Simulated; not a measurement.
# Which transitions make the dielectric constant of MoS₂?

MoS₂, hexagonal, space group P6₃/mmc (No. 194); a = 3.169 Å and c = 12.324 Å. The response was computed with LDA, for independent particles, on a mesh of 12 × 12 × 3 k-points with the bands interpolated in between, with Gaussian lines of 0.17 eV full width. The field points across the optic axis.

All transitions between bands add to the electrons' share of the dielectric constant, ε∞, each weighted by the inverse of its energy.

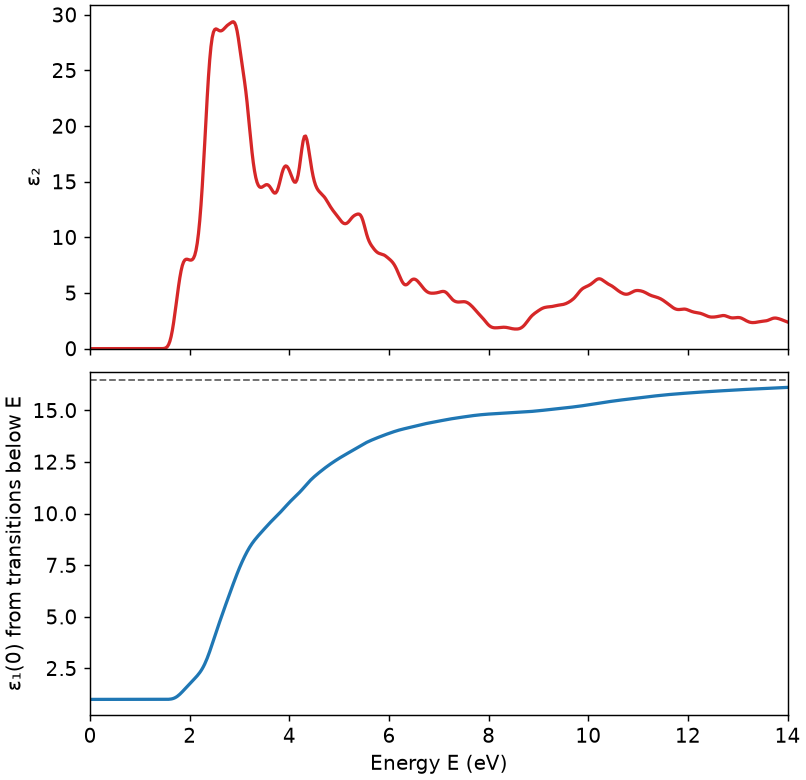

The lower curve adds up the transitions by ε₁(0) = 1 + (2/π) ∫ ε₂(E)/E dE, from zero to the energy on the axis. The dashed line marks where the run's own curve of ε₁ starts, 16.49. Half of what exceeds 1 is reached at 3.3 eV; transitions above 8 eV add 1.66. The integral ends at 16.12, so a small part comes from transitions beyond the plot. Weighted with E instead of 1/E, the same integral counts electrons: up to 14 eV it comes to 13.6 electrons for each MoS₂.

Without local fields ε∞ as a rule comes out larger than with them. LDA as a rule gives too small a gap, and with it too large a dielectric constant.

Cost of the run (SCF, optical response and bands, LDA, MoS2, 6 atoms, k-mesh 8×8×2, cutoff 420 eV, dense mesh 12×12×3): 76 s of wall time on 4 threads of Intel Xeon at 2.70GHz, shared host.
